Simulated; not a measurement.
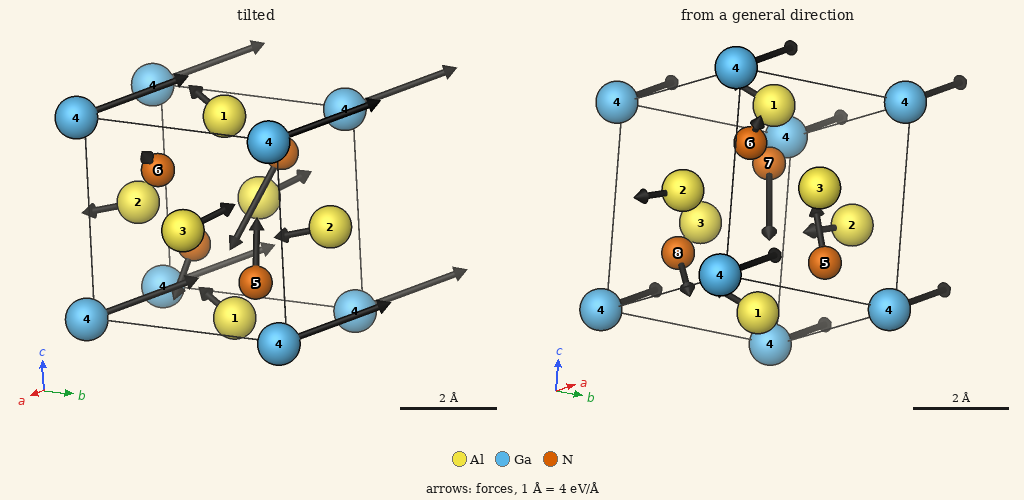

Structure drawing (spheres-only), viewed slightly off an axis and from a general direction. The edges of the simulation cell are marked. The arrows are the computed forces on the atoms.

System: Al3GaN4. Results below were computed with DFT r2SCAN, scalar-relativistic, plane waves, PAW; the settings were plane waves to 500 eV, the zone sampled with 6×6×6 points, Gaussian smearing of 0.05 eV, no spin polarisation.

**Could this be the end point of a relaxation?**

No. The atoms still feel forces of up to about 8.3 eV/Å, far above a usual threshold of 0.01 to 0.03 eV/Å.

Starting structure: a structure listed in the Materials Project. The cell was then strained or its atoms displaced on purpose. It was run through an electronic-structure code as a DFT input.

The r2SCAN single point behind this (8 atoms in its input) took 28 s of wall time on 2 threads of Intel Xeon Platinum 8259CL (Skylake/Cascade Lake), with a peak memory of 0.67 GiB. The host was shared, so the time is rough. The program was a development build.
